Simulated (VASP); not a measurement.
# Lattice of MnAu2 across functionals and dispersion corrections, part 3 of 5

How much does the cell of MnAu2 depend on the functional? The start is a computed cell from the Materials Project.

VASP 6.6.1, plane waves and PAW; the level of theory is named at each step.

So far. Step 4 (Magnetic order: antiferromagnetic, q = (1/2, 1/2, 1/2)): The energy lies +33.8 meV an atom from the first pattern. The run ends antiferromagnetic with a largest moment of 3.81 μB, and the mesh shows no gap.

## Step 5: Magnetic order: antiferromagnetic, q = (1/2, 0, 0)

Level of this step: LDA, spin-polarised from an antiferromagnetic start; plane waves and PAW (Mn_pv, Au) (VASP).

Next, a pattern with opposite moments, which needs a doubled cell; q is given in the reciprocal vectors of the primitive cell.

INCAR

```
SYSTEM = MnAu2
PREC = Accurate
ENCUT = 400
EDIFF = 1E-06
NELM = 100
ISMEAR = -1
SIGMA = 0.05
LREAL = .FALSE.
ALGO = Normal
GGA = CA
NBANDS = 46
ISPIN = 2
MAGMOM = 4 -4 0 0 0 0
LASPH = .TRUE.
LMAXMIX = 4
LORBIT = 11
LWAVE = .FALSE.
LCHARG = .FALSE.
KPAR = 8
ISIF = 2
```

POSCAR

```
MnAu2
1.0
   -3.3882358368      3.3882358368      8.7553145972
    1.6941179184     -1.6941179184      4.3776572986
    1.6941179184      1.6941179184     -4.3776572986
Mn Au
2 4
Direct
    0.0000000000      0.0000000000      0.0000000000
    0.5000000000      0.0000000000      0.0000000000
    0.3301638900      0.6603277800      0.0000000000
    0.8301638900      0.6603277800      0.0000000000
    0.1698361100      0.3396722200      0.0000000000
    0.6698361100      0.3396722200      0.0000000000
```

KPOINTS

```
Automatic mesh
0
Gamma
9 9 9
0 0 0
```

PAW data sets: Mn_pv and Au (PBE family, release 64).

Started as:

```console
$ mpirun -np 8 vasp_std
```

Output:

```text
[... set-up lines as in an earlier step ...]
 entering main loop
       N       E                     dE             d eps       ncg     rms          rms(c)
DAV:   1     0.595376565928E+03    0.59538E+03   -0.31846E+04 40960   0.138E+03
DAV:   2    -0.699800651208E+01   -0.60237E+03   -0.57075E+03 38892   0.390E+02
DAV:   3    -0.406358751374E+02   -0.33638E+02   -0.32369E+02 41806   0.996E+01
DAV:   4    -0.412565748752E+02   -0.62070E+00   -0.61900E+00 40816   0.138E+01
DAV:   5    -0.412653976392E+02   -0.88228E-02   -0.88219E-02 40872   0.176E+00    0.217E+01
DAV:   6    -0.381541629780E+02    0.31112E+01   -0.20593E+01 38184   0.366E+01    0.159E+01
DAV:   7    -0.376963359123E+02    0.45783E+00   -0.13496E+01 40546   0.426E+01    0.125E+01
DAV:   8    -0.371528609807E+02    0.54347E+00   -0.11969E+00 39934   0.103E+01    0.531E+00
DAV:   9    -0.371228588330E+02    0.30002E-01   -0.30387E-01 43684   0.505E+00    0.219E+00
DAV:  10    -0.371232687740E+02   -0.40994E-03   -0.66254E-02 40130   0.254E+00    0.521E-01
DAV:  11    -0.371232587366E+02    0.10037E-04   -0.68892E-03 44192   0.848E-01    0.115E-01
DAV:  12    -0.371233912577E+02   -0.13252E-03   -0.85635E-04 40366   0.208E-01    0.568E-02
DAV:  13    -0.371233953576E+02   -0.40999E-05   -0.60979E-05 41120   0.416E-02    0.225E-02
DAV:  14    -0.371233939480E+02    0.14097E-05   -0.64311E-06 40798   0.224E-02    0.844E-03
DAV:  15    -0.371233943587E+02   -0.41079E-06   -0.13231E-06 22040   0.892E-03
   1 F= -.37123394E+02 E0= -.37106749E+02  d E =-.332900E-01  mag=    -0.0000
```

The job ended after 3.6 min (8 MPI ranks of Intel Xeon 6975P-C (Granite Rapids), shared host; peak memory 7.3 GiB; 26 min of CPU time).

OUTCAR, selected parts (step 5):

```text
   k-points           NKPTS =    205   k-points in BZ     NKDIM =    205   number of bands    NBANDS=     46

   ENCUT  =  400.0 eV  29.40 Ry    5.42 a.u.  16.28  8.14  8.14*2*pi/ulx,y,z

   NELECT =      70.0000    total number of electrons

 E-fermi :   8.4161

 spin component 1
 k-point     1 :       0.0000    0.0000    0.0000
  band No.  band energies     occupation
    ...
     31       6.2757      1.00000
     32       6.4484      1.00000
     33       6.6371      1.00000
     34       6.9290      1.00000
     35       8.1523      0.99492
     36       8.5114      0.12955
     37       8.9155      0.00005
     38       9.4788      0.00000
     39       9.5023      0.00000
     40       9.6183      0.00000
    ...

 k-point     2 :       0.1111   -0.0000    0.0000
  band No.  band energies     occupation
    ...
     31       6.3739      1.00000
     32       6.5383      1.00000
     33       6.8698      1.00000
     34       6.9431      1.00000
     35       8.1494      0.99520
     36       8.6667      0.00662
     37       8.9477      0.00002
     38       9.4996      0.00000
     39       9.5166      0.00000
     40       9.6252      0.00000
    ...

  Total       -6.2486514     -6.4263980     -6.8280164      0.0000000     -0.2180998      0.0000000
  in kB      -99.6042476   -102.4375502   -108.8393944      0.0000000     -3.4765376      0.0000000
  external PRESSURE =    -103.6270641 kB  Pullay stress =       0.0000000 kB

 POSITION                                       TOTAL-FORCE (eV/Angst)
 -----------------------------------------------------------------------------------
      0.00000      0.00000      0.00000         0.000000     -0.000000      0.000000
     -1.69412      1.69412      4.37766        -0.000000     -0.000000      0.000000
      0.00000      0.00000      5.78138        -0.000000      0.008314     -0.028106
     -1.69412      1.69412     10.15903        -0.000000      0.008314     -0.028106
      0.00000      0.00000      2.97394        -0.000000     -0.008314      0.028106
     -1.69412      1.69412      7.35159        -0.000000     -0.008314      0.028106
 -----------------------------------------------------------------------------------
    total drift:                               -0.000000      0.000000     -0.000000

  FREE ENERGIE OF THE ION-ELECTRON SYSTEM (eV)
  ---------------------------------------------------
  free  energy   TOTEN  =       -37.1233943587 eV

  energy  without entropy=      -37.0901044008  energy(sigma->0) =      -37.10674938

 magnetization (x)
# of ion       s       p       d       tot
------------------------------------------
    1        0.020   0.024   3.706   3.751
    2       -0.020  -0.024  -3.706  -3.751
    3       -0.005   0.008  -0.023  -0.019
    4        0.005  -0.008   0.023   0.019
    5        0.005  -0.008   0.023   0.019
    6       -0.005   0.008  -0.023  -0.019
--------------------------------------------------
tot          0.000   0.000   0.000   0.000

[... 15 further parts left out ...]
```

At this level the cell is under a tension of 10.4 GPa, so at these settings it is away from equilibrium.

This step gave:

```yaml
scf_cycles: 15
irreducible_k_points: 205
symmetry_operations: 4
free_energy_toten: -37.12 eV
energy_at_zero_smearing: -37.11 eV
fermi_energy: 8.416 eV
pressure: -10.36 GPa
```

Spin moment in the PAW sphere by atom:

| atom | spin moment in the PAW sphere (μB) |
| --- | --- |
| Mn1 | 3.75 |
| Mn2 | -3.75 |
| Au3 | -0.02 |
| Au4 | 0.02 |
| Au5 | 0.02 |
| Au6 | -0.02 |

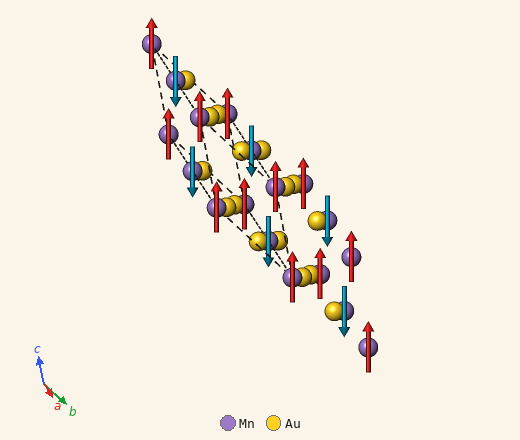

Spin moment in the PAW sphere as arrows, the longest 3.75 μB. Up and down stand for the sign. Arrows give size and sign along the axis of quantisation, drawn up and down the page. The two directions have two colours. 1×2×1 cells are drawn. Some periodic images of atoms are drawn too.

The energy lies +48.0 meV an atom from the first pattern. The run ends antiferromagnetic with a largest moment of 3.75 μB, and the mesh shows no gap.

## Step 6: The orders side by side

This step: collinear orders at LDA; plane waves and PAW (VASP 6.6.1).

No new run; the numbers come from the runs before.

Patterns, by row:

| start | atoms | energy less that of the first (meV/atom) | largest site moment (μB) | end state |
| --- | --- | --- | --- | --- |
| ferromagnetic | 3 | 0 | 3.75 | ferromagnetic |
| antiferromagnetic, q = (0, 0, 1/2) | 6 | 59.5 | 3.75 | antiferromagnetic |
| antiferromagnetic, q = (1/2, 1/2, 1/2) | 6 | 33.8 | 3.81 | antiferromagnetic |
| antiferromagnetic, q = (1/2, 0, 0) | 6 | 48 | 3.75 | antiferromagnetic |

The session goes on in the lowest magnetic state found: ferromagnetic. The next one lies 33.8 meV an atom higher.

## Step 7: Relaxation with LDA

This step: LDA, spin-polarised from a ferromagnetic start; plane waves and PAW (Mn_pv, Au) (VASP 6.6.1).

System of this step: MnAu2. It takes space group I4/mmm (No. 139, tetragonal). Conventional cell: a = 3.388 Å, b = 3.388 Å, c = 8.755 Å, α = 90.00°, β = 90.00°, γ = 90.00°. Nearest to Mn lie 10 Au at 2.78 to 2.97 Å. Nearest to Au lie 5 Mn at 2.78 to 2.97 Å and 5 Au at 2.81 to 2.86 Å. Farther neighbours are not listed.

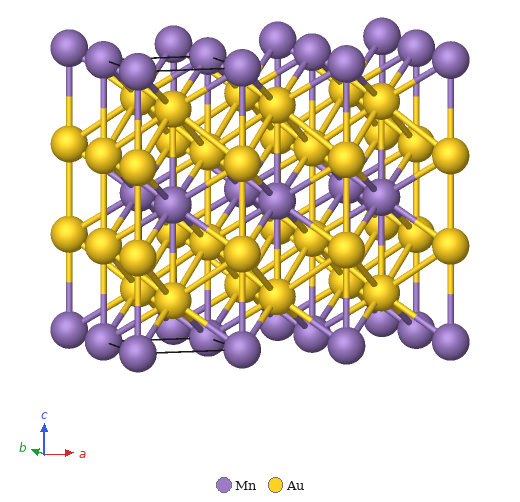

The cell of this step (manganese light purple, gold yellow). 3×2×1 conventional cells are drawn. Some periodic images of atoms are drawn too.

Properties are meant for the cell that this level of theory prefers, so cell and atoms are relaxed first (ISIF = 3) until forces and stress are small; EDIFFG sets the threshold.

INCAR

```
SYSTEM = MnAu2
PREC = Accurate
ENCUT = 520
EDIFF = 1E-06
NELM = 100
ISMEAR = -1
SIGMA = 0.05
LREAL = .FALSE.
ALGO = Normal
GGA = CA
NBANDS = 28
ISPIN = 2
MAGMOM = 3.75 0.05 0.05
LASPH = .TRUE.
LMAXMIX = 4
LORBIT = 11
LWAVE = .FALSE.
LCHARG = .FALSE.
KPAR = 8
IBRION = 2
NSW = 60
ISIF = 3
EDIFFG = -0.01
```

POSCAR

```
MnAu2
1.0
   -1.6941179184      1.6941179184      4.3776572986
    1.6941179184     -1.6941179184      4.3776572986
    1.6941179184      1.6941179184     -4.3776572986
Mn Au
1 2
Direct
    0.0000000000      0.0000000000      0.0000000000
    0.6603277800      0.6603277800      0.0000000000
    0.3396722200      0.3396722200      0.0000000000
```

KPOINTS is that of step 5.

Started as:

```console
$ mpirun -np 8 vasp_std
```

Output:

```text
[banner, memory and clock lines left out]
running    8 mpi-ranks, on    1 nodes
 distrk:  each k-point on    1 cores,    8 groups
 distr:  one band on    1 cores,    1 groups

 POSCAR found type information on POSCAR MnAu
 POSCAR found :  2 types and       3 ions
 [... a notice as in an earlier step ...]

 [... a notice as in an earlier step ...]

 LDA part: xc-table for (Slater(with rela. corr.)+CA(PZ))
 , standard interpolation
 POSCAR, INCAR and KPOINTS ok, starting setup
 FFT: planning ... GRIDC
 FFT: planning ... GRID_SOFT
 FFT: planning ... GRID
 WAVECAR not read
 entering main loop
       N       E                     dE             d eps       ncg     rms          rms(c)
DAV:   1     0.295216587243E+03    0.29522E+03   -0.18141E+04  8456   0.133E+03
DAV:   2    -0.899338495597E+01   -0.30421E+03   -0.28578E+03  8528   0.357E+02
DAV:   3    -0.206165541592E+02   -0.11623E+02   -0.11416E+02  9352   0.775E+01
DAV:   4    -0.207416739675E+02   -0.12512E+00   -0.12505E+00  9344   0.780E+00
DAV:   5    -0.207438815542E+02   -0.22076E-02   -0.22076E-02  9108   0.105E+00    0.152E+01
DAV:   6    -0.191784371728E+02    0.15654E+01   -0.72920E+00  8956   0.289E+01    0.110E+01
DAV:   7    -0.189399766500E+02    0.23846E+00   -0.22644E+00  9068   0.304E+01    0.854E+00
DAV:   8    -0.187100570151E+02    0.22992E+00   -0.41752E-01  9048   0.739E+00    0.370E+00
DAV:   9    -0.186935023961E+02    0.16555E-01   -0.58882E-02 10028   0.282E+00    0.168E+00
DAV:  10    -0.186967986135E+02   -0.32962E-02   -0.13330E-02  9004   0.119E+00    0.423E-01
DAV:  11    -0.186971571885E+02   -0.35858E-03   -0.26985E-03  9272   0.679E-01    0.101E-01
DAV:  12    -0.186972169903E+02   -0.59802E-04   -0.29115E-04  9064   0.137E-01    0.412E-02
DAV:  13    -0.186972142213E+02    0.27690E-05   -0.13831E-05  9272   0.254E-02    0.168E-02
DAV:  14    -0.186972131410E+02    0.10803E-05   -0.17257E-06  7224   0.156E-02    0.478E-03
DAV:  15    -0.186972132526E+02   -0.11158E-06   -0.64455E-07  4628   0.675E-03
   1 F= -.18697213E+02 E0= -.18692689E+02  d E =-.186972E+02  mag=     3.9831
 curvature:   0.00 expect dE= 0.000E+00 dE for cont linesearch  0.000E+00
 trial: gam= 0.00000 g(F)=  0.221E-04 g(S)=  0.549E+00 ort = 0.000E+00 (trialstep = 0.100E+01)
 search vector abs. value=  0.549E+00
 bond charge predicted
       N       E                     dE             d eps       ncg     rms          rms(c)
DAV:   1    -0.334909479169E+02   -0.14794E+02   -0.19608E+02  9076   0.129E+02    0.356E+01
DAV:   2    -0.240822192458E+02    0.94087E+01   -0.46307E+01  8796   0.790E+01    0.307E+01
DAV:   3    -0.214316213422E+02    0.26506E+01   -0.43552E+01  9096   0.111E+02    0.203E+01
DAV:   4    -0.183110845956E+02    0.31205E+01   -0.61143E+00  9020   0.207E+01    0.103E+01
DAV:   5    -0.184795065915E+02   -0.16842E+00   -0.53888E-01  9620   0.566E+00    0.681E+00
DAV:   6    -0.186258248162E+02   -0.14632E+00   -0.23506E-01  9348   0.454E+00    0.189E+00
DAV:   7    -0.186117198429E+02    0.14105E-01   -0.35799E-02  9944   0.170E+00    0.953E-01
DAV:   8    -0.186084815034E+02    0.32383E-02   -0.38737E-03  9300   0.646E-01    0.504E-01
DAV:   9    -0.186086347672E+02   -0.15326E-03   -0.26371E-03  9224   0.495E-01    0.156E-01
DAV:  10    -0.186085678363E+02    0.66931E-04   -0.31471E-04  9120   0.219E-01    0.606E-02
DAV:  11    -0.186085621916E+02    0.56448E-05   -0.23021E-05 10228   0.588E-02    0.231E-02
DAV:  12    -0.186085585361E+02    0.36555E-05   -0.98059E-06  9056   0.366E-02    0.174E-02
DAV:  13    -0.186085599113E+02   -0.13753E-05   -0.10077E-06  6172   0.115E-02    0.639E-03
DAV:  14    -0.186085595318E+02    0.37956E-06   -0.43483E-07  4372   0.956E-03
   2 F= -.18608560E+02 E0= -.18604482E+02  d E =0.886537E-01  mag=     3.6478
[... from here on, the cycles between the ionic steps are left out ...]
   3 F= -.18834310E+02 E0= -.18829566E+02  d E =-.137097E+00  mag=     3.8208
   4 F= -.18834378E+02 E0= -.18829649E+02  d E =-.137165E+00  mag=     3.8176
   5 F= -.18834326E+02 E0= -.18829610E+02  d E =-.137112E+00  mag=     3.8145
   6 F= -.18834790E+02 E0= -.18830102E+02  d E =-.464343E-03  mag=     3.8122
   7 F= -.18834796E+02 E0= -.18830113E+02  d E =-.470152E-03  mag=     3.8119
   8 F= -.18834851E+02 E0= -.18830145E+02  d E =-.549879E-04  mag=     3.8185
   9 F= -.18834909E+02 E0= -.18830214E+02  d E =-.113254E-03  mag=     3.8157
  10 F= -.18834905E+02 E0= -.18830211E+02  d E =-.109054E-03  mag=     3.8150
  11 F= -.18834908E+02 E0= -.18830213E+02  d E =-.111935E-03  mag=     3.8152
  12 F= -.18834909E+02 E0= -.18830213E+02  d E =-.112909E-03  mag=     3.8155
  13 F= -.18834987E+02 E0= -.18830291E+02  d E =-.785100E-04  mag=     3.8154
  14 F= -.18834998E+02 E0= -.18830297E+02  d E =-.895824E-04  mag=     3.8154
  15 F= -.18834999E+02 E0= -.18830298E+02  d E =-.903529E-04  mag=     3.8154
  16 F= -.18834997E+02 E0= -.18830299E+02  d E =-.879043E-04  mag=     3.8154
  17 F= -.18834998E+02 E0= -.18830299E+02  d E =-.893420E-04  mag=     3.8154
  18 F= -.18834999E+02 E0= -.18830299E+02  d E =-.900943E-04  mag=     3.8154
  19 F= -.18834999E+02 E0= -.18830299E+02  d E =-.901623E-04  mag=     3.8154
 curvature:  -0.74 expect dE=-0.151E-04 dE for cont linesearch -0.155E-06
 ZBRENT: accuracy reached
 trial: gam= 0.17266 g(F)=  0.199E-04 g(S)=  0.373E-06 ort = 0.607E-05 (trialstep = 0.940E+00)
 search vector abs. value=  0.277E-04
 bond charge predicted
       N       E                     dE             d eps       ncg     rms          rms(c)
DAV:   1    -0.188350366899E+02   -0.37435E-04   -0.62538E-03  8700   0.389E-01    0.349E-02
DAV:   2    -0.188350204355E+02    0.16254E-04   -0.77321E-05  9176   0.685E-02    0.197E-02
DAV:   3    -0.188350125763E+02    0.78592E-05   -0.10151E-05 10016   0.307E-02    0.158E-02
DAV:   4    -0.188350114823E+02    0.10941E-05   -0.30917E-06  7768   0.242E-02    0.544E-03
DAV:   5    -0.188350114420E+02    0.40241E-07   -0.38818E-07  4288   0.750E-03
  20 F= -.18835011E+02 E0= -.18830313E+02  d E =-.125669E-04  mag=     3.8152
 trial-energy change:   -0.000013  1 .order   -0.000014   -0.000020   -0.000007
 step:   1.4817(harm=  1.4817)  dis= 0.00101  next Energy=   -18.835015 (dE=-0.158E-04)
 reached required accuracy - stopping structural energy minimisation
```

It took 5.6 min on 8 MPI ranks; peak memory 3 GiB.

From OUTCAR (step 7):

```text
   ENCUT  =  520.0 eV  38.22 Ry    6.18 a.u.   9.28  9.28  9.28*2*pi/ulx,y,z

   NELECT =      35.0000    total number of electrons

 E-fermi :   9.4490

 spin component 1
 k-point     1 :       0.0000    0.0000    0.0000
  band No.  band energies     occupation
    ...
     15       6.6134      1.00000
     16       7.2109      1.00000
     17       7.2109      1.00000
     18       7.6557      1.00000
     19       8.0464      1.00000
     20      12.0365      0.00000
     21      12.2877      0.00000
     22      19.0312      0.00000
     23      19.0312      0.00000
     24      19.4543      0.00000
    ...

 k-point     2 :       0.1111   -0.0000    0.0000
  band No.  band energies     occupation
    ...
     15       6.6707      1.00000
     16       7.1846      1.00000
     17       7.6080      1.00000
     18       7.6264      1.00000
     19       8.1897      1.00000
     20      11.5459      0.00000
     21      13.2597      0.00000
     22      16.5847      0.00000
     23      17.9581      0.00000
     24      18.6115      0.00000
    ...

  Total       -0.0075968     -0.0075968     -0.0099416      0.0000000     -0.0000000     -0.0000000
  in kB       -0.2616695     -0.2616695     -0.3424343      0.0000000     -0.0000000     -0.0000000
  external PRESSURE =      -0.2885911 kB  Pullay stress =       0.0000000 kB

 POSITION                                       TOTAL-FORCE (eV/Angst)
 -----------------------------------------------------------------------------------
      0.00000      0.00000      0.00000         0.000000      0.000000      0.000000
      0.00000      0.00000      5.61501        -0.000000     -0.000000      0.005151
      0.00000      0.00000      2.87944        -0.000000     -0.000000     -0.005151
 -----------------------------------------------------------------------------------
    total drift:                                0.000000      0.000000     -0.000000

  FREE ENERGIE OF THE ION-ELECTRON SYSTEM (eV)
  ---------------------------------------------------
  free  energy   TOTEN  =       -18.8350114420 eV

  energy  without entropy=      -18.8256138422  energy(sigma->0) =      -18.83031264

 reached required accuracy - stopping structural energy minimisation

 magnetization (x)
# of ion       s       p       d       tot
------------------------------------------
    1        0.018   0.010   3.569   3.597
    2       -0.030  -0.022   0.104   0.052
    3       -0.030  -0.022   0.104   0.052
--------------------------------------------------
tot         -0.042  -0.035   3.778   3.701

[... 5 parts as in an earlier step ...]

[... 16 further parts left out ...]
```

CONTCAR:

```
MnAu2
   1.00000000000000
    -1.6546726563628191    1.6546726563628191    4.2472223283825761
     1.6546726563628191   -1.6546726563628191    4.2472223283825761
     1.6546726563628191    1.6546726563628191   -4.2472223283825761
  Mn              Au
     1     2
Direct
     0.0000000000000000    0.0000000000000000    0.0000000000000000
     0.6610213889767852    0.6610213889767852    0.0000000000000000
     0.3389786110232150    0.3389786110232150    0.0000000000000000
```

The magnetic order is the lowest of the few collinear ones that converged above; longer or canted patterns were not tried. The run keeps the 16 symmetry operations of its start, so it cannot find a distortion of lower symmetry.

Relaxation path:

| step | energy less that of the first step (eV) | largest force (eV/Å) | pressure (GPa) | volume (Å³) |
| --- | --- | --- | --- | --- |
| 1 | 0.0000 | 0.0151 | -10.74 | 50.26 |
| 2 | 0.0887 | 0.2534 | 19.93 | 42.52 |
| 3 | -0.1371 | 0.0943 | -0.29 | 46.58 |
| 4 | -0.1372 | 0.0970 | -0.12 | 46.51 |
| 5 | -0.1371 | 0.0996 | 0.15 | 46.44 |
| 6 | -0.1376 | 0.0164 | 0.24 | 46.43 |
| 7 | -0.1376 | 0.0008 | 0.28 | 46.42 |
| 8 | -0.1376 | 0.0137 | -0.31 | 46.59 |
| 9 | -0.1377 | 0.0079 | -0.16 | 46.52 |
| 10 | -0.1377 | 0.0061 | 0.00 | 46.50 |
| 11 | -0.1377 | 0.0073 | -0.05 | 46.51 |
| 12 | -0.1377 | 0.0077 | -0.07 | 46.51 |
| 13 | -0.1378 | 0.0064 | -0.02 | 46.51 |
| 14 | -0.1378 | 0.0159 | 0.00 | 46.52 |
| 15 | -0.1378 | 0.0148 | -0.01 | 46.52 |
| 16 | -0.1378 | 0.0107 | -0.04 | 46.51 |
| 17 | -0.1378 | 0.0121 | -0.04 | 46.52 |
| 18 | -0.1378 | 0.0136 | -0.04 | 46.52 |
| 19 | -0.1378 | 0.0144 | 0.00 | 46.52 |
| 20 | -0.1378 | 0.0052 | -0.03 | 46.51 |

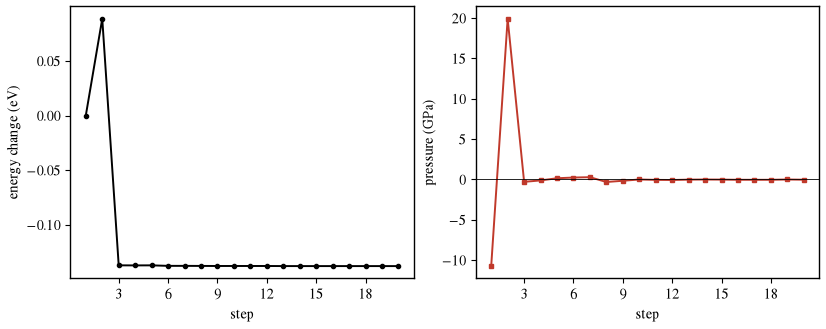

Energy and pressure along the relaxation.

| conventional cell, symmetrised | before | after | change |
| --- | --- | --- | --- |
| a (Å) | 3.388 | 3.309 | -2.3 % |
| b (Å) | 3.388 | 3.309 | -2.3 % |
| c (Å) | 8.755 | 8.494 | -3.0 % |
| volume (Å³/atom) | 16.75 | 15.50 | -7.4 % |

Final coordinates:

```xyz
3
Lattice="-1.6547 1.6547 4.2472 1.6547 -1.6547 4.2472 1.6547 1.6547 -4.2472" Properties=species:S:1:pos:R:3 pbc="T T T"
Mn    0.0000    0.0000    0.0000
Au    0.0000    0.0000    5.6150
Au    0.0000    0.0000    2.8794
```

This step gave:

```yaml
electrons: 35
bands: 28
irreducible_k_points: 75
symmetry_operations: 16
free_energy_toten: -18.84 eV
energy_at_zero_smearing: -18.83 eV
fermi_energy: 9.449 eV
pressure: -0.02886 GPa
moment_of_the_cell_from_the_last_line_of_the_log: 3.815 μB
scf_cycles_over_all_ionic_steps: 121
```

Spin moment in the PAW sphere by atom:

| atom | spin moment in the PAW sphere (μB) |
| --- | --- |
| Mn1 | 3.60 |
| Au2 | 0.05 |
| Au3 | 0.05 |

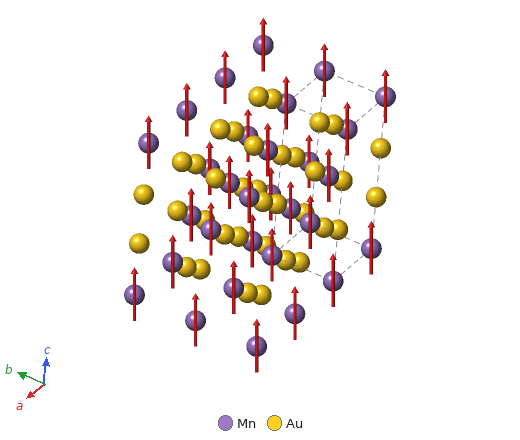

Spin moment in the PAW sphere as arrows, the longest 3.60 μB. Up and down stand for the sign. Arrows give size and sign along the axis of quantisation, drawn up and down the page. 3×2×1 conventional cells are drawn. Some periodic images of atoms are drawn too.

It ends with a largest force of 0.005 eV/Å and a pressure of -0.03 GPa. The conventional cell has a = 3.309 and c = 8.494 Å. The largest moment is 3.60 μB.

[end of part 3 of 5]

[Lines on the potential files, build, host, timing and source positions are cut from VASP's logs without a mark.]

[Logs are printed without paths, hosts, clocks, repeated set-up lines and the standing remarks that a program may print on its own settings, such as how far it seeks lower states.]

[Hosts, paths, dates, database ids (printed as entryN), source tags and the programs' standing remarks are cut or masked in the printed files.]

[A measured line is paired with the nearest computed mode of its activity, which favours agreement.]

[In band tables of VASP the shares of atoms and orbitals are scaled to a sum of 1 inside the atoms' spheres.]
